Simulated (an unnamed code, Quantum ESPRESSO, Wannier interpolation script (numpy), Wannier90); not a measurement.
# Spin Hall response of MoW, part 3 of 3

Aim: the intrinsic spin Hall conductivity of MoW and its change with filling.

Quantum ESPRESSO and Wannier90; PBE, plane waves, spinors with spin–orbit coupling; Wannier interpolation.

So far. Step 8 (Sums over the zone): The model follows the run's bands within 1.5 eV of the Fermi energy to 35 meV r.m.s. and 158 meV at worst, inside the 50 and 400 meV that were set as limits. Step 8 (Sums over the zone): On the meshes from coarse to fine the spin Hall component z:xy at 300 K reads -438, -468 and -494 (hbar/e) S/cm. The last step changes it by about 5 %, in the same direction as the step before and not much less, so it is still drifting.

### Step 9. Spin Hall conductivity by postw90

Level of this step: PBE plane-wave DFT on spinors with spin-orbit coupling, PseudoDojo norm-conserving fully relativistic potentials; Wannier interpolation, rigid bands, intrinsic parts (Wannier90).

postw90 gives one component by its own formula, as a check of size and sign.

w.win

```
(the same file with)
berry = true
berry_task = shc
shc_method = qiao
berry_kmesh = 20 20 12
shc_alpha = 3
shc_beta = 1
shc_gamma = 2
kubo_adpt_smr = false
kubo_smr_fixed_en_width = 0.02
fermi_energy_min = 20.7436
fermi_energy_max = 22.7436
fermi_energy_step = 0.1
```

The run is started by

```bash
OMP_NUM_THREADS=1 mpirun -n 4 postw90.x w > shc.out
```

Output:

```text
[excerpt: banners, tables of k-points and intermediate centres left out]
                                    SYSTEM
                                    ------
                              Lattice Vectors (Ang)
                    a_1     1.579283  -2.234299   0.000000
                    a_2     1.579283   2.234299   0.000000
                    a_3     0.000000   0.000000   4.486594
                   Unit Cell Volume:      31.66271  (Ang^3)
                        Reciprocal-Space Vectors (Ang^-1)
                    b_1     1.989253  -1.406075   0.000000
                    b_2     1.989253   1.406075  -0.000000
                    b_3    -0.000000   0.000000   1.400435
 *----------------------------------------------------------------------------*
 |   Site       Fractional Coordinate          Cartesian Coordinate (Ang)     |
 +----------------------------------------------------------------------------+
 | mo   1   0.00000   0.00000   0.00000   |    0.00000   0.00000   0.00000    |
 | w    1   0.50000   0.50000   0.50000   |    1.57928   0.00000   2.24330    |
 *----------------------------------------------------------------------------*
 *-------------------------------- POSTW90 -----------------------------------*
 |  Number of Wannier Functions               :                36             |
 |  Number of electrons per state             :                 1             |
 |  Scissor shift applied to conduction bands :             0.000             |
 |  Number of valence bands                   :       not defined             |
 |  Fermi energy     :      21 steps from   20.744 to   22.744 eV             |
 |  Output verbosity (1=low, 5=high)          :                 1             |
 |  Timing Level (1=low, 5=high)              :                 1             |
[... cut ...]
 +----------------------------------------------------------------------------+
 | Completeness relation is fully satisfied [Eq. (B1), PRB 56, 12847 (1997)]  |
 +----------------------------------------------------------------------------+
 |                  b_k Vectors (Ang^-1) and Weights (Ang^2)                  |
 |                  ----------------------------------------                  |
 |            No.         b_k(x)      b_k(y)      b_k(z)        w_b           |
 |            ---        --------------------------------     --------        |
 +----------------------------------------------------------------------------+
 |                           b_k Directions (Ang^-1)                          |
 |                           -----------------------                          |
 |            No.           x           y           z                         |
 |            ---        --------------------------------                     |
 +----------------------------------------------------------------------------+
 Reading restart information from file w.chk :
 written on   at 00:48:45 ... done
 Reading overlaps from w.mmn in get_AA_R
 Reading spin matrices from w.spn in get_SS_R : Created
 Reading spin matrices from w.spn in get_SHC_R : Created
 Reading overlaps from w.mmn in get_SHC_R
 Properties calculated in module  b e r r y
   * Spin Hall Conductivity
     Qiao's SHC (Phys.Rev.B 98.214402)
     Fermi energy scan
 Calculation started
   k-points       wall      diff
 Interpolation grid: 20 20 12
 Using fixed smearing
       fixed smearing width    0.020 eV
 Output data files related to Spin Hall conductivity:
   * w-shc-fermiscan.dat
 All done: postw90 exiting
```

T = 0 K, mesh [20, 20, 12]. Spin Hall conductivity, y:zx against shift of the Fermi energy, zero at the Fermi energy typed for the model:

```
shift of the Fermi energy (eV)  spin Hall conductivity, y:zx ((hbar/e) S/cm)
                        -1.000                                          -618
                        -0.900                                          -639
                        -0.800                                          -609
                        -0.700                                          -662
                        -0.600                                          -601
                        -0.500                                         -1134
                        -0.400                                          -616
                        -0.300                                          -388
                        -0.200                                          -521
                        -0.100                                          -433
                         0.000                                          -391
                         0.100                                          -447
                         0.200                                          69.9
                         0.300                                          -106
                         0.400                                          -453
                         0.500                                          -513
                         0.600                                          -332
                         0.700                                          -489
                         0.800                                          -426
                         0.900                                          -322
                         1.000                                          -407
```

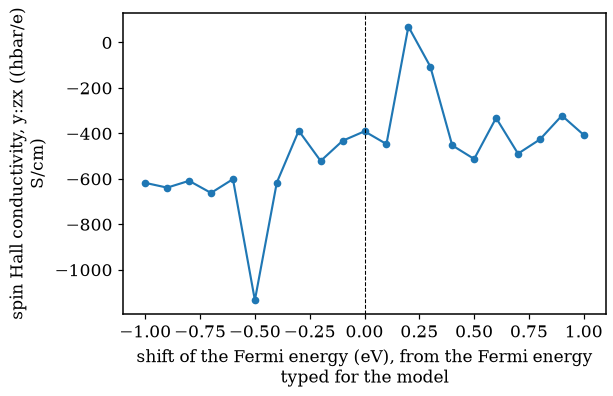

Spin Hall conductivity, y:zx, plotted against shift of the Fermi energy.

The scan is centred on the Fermi energy typed for the model. At zero temperature and on this coarse mesh it is a rough check: at zero shift it gives -391, and the dense sum at 300 K gave -448 for this component, at a Fermi energy moved by +88 meV.

### Step 10. By hand

The volume an atom is 15.83 Å³, and its cube root, d = 2.51 Å, serves as a length scale. One conductance quantum over that length gives (e²/h)/d = 3.874×10⁻⁵ S / 2.51×10⁻⁸ cm = 1543 S/cm. The computed -494 (ħ/e) × S/cm is -0.32 of that. For a sample with a resistivity of 50 μΩ cm (σ = 2×10⁴ S/cm, a value assumed for the example) the spin Hall angle, θ = (2e/ħ) σ_s/σ, would be 2 × -494/20000 = -4.9 %; authors who leave out the factor 2 quote half of that.

### Step 11. Outcome

| Quantity | Value |
| --- | --- |
| spin Hall conductivity z:xy (spin:current,field) at 300 K | -494 (hbar/e) S/cm |
| orbital Hall conductivity z:xy at 300 K, atom-centred L of d and f shells and p of p-block atoms | 4641 (hbar/e) S/cm |
| Wannier functions | 36, miss along the path 35 meV r.m.s. near the Fermi energy |

What this shows: The spin Hall conductivity z:xy is -494 (hbar/e) S/cm, a sizeable value. Within ±1.0 eV this spin Hall component is largest in size, about -739, with the Fermi energy shifted by -0.95 eV; away from zero shift the mesh wasn't checked. Along the transition series the intrinsic spin Hall conductivity tends to be negative up to about seven s and d electrons an atom and positive beyond, following the sign of L·S. This crystal has 6, and its sign follows the trend. Only the intrinsic part is computed; wherever there are carriers, scattering adds side-jump and skew parts of either sign. The cell comes from a database of computed structures and need not be a phase that has been made.

[Logs and program files are shortened in this print: banners, set-up blocks, solver, clock and traceback lines can be left out without a mark of their own.]

[Logs are printed without paths, hosts, clocks, repeated set-up lines and the standing remarks that a program may print on its own settings, such as how far it seeks lower states.]

[Hosts, paths, dates, database ids (printed as entryN), source tags and the programs' standing remarks are cut or masked in the printed files.]

[Where a cell is said to come from a database of computed structures, the database is the Materials Project.]

[Lattice constants of own cells that a recipe calls measured were typed without a cited source.]

[This study's Quantum ESPRESSO runs used version 7.5.]
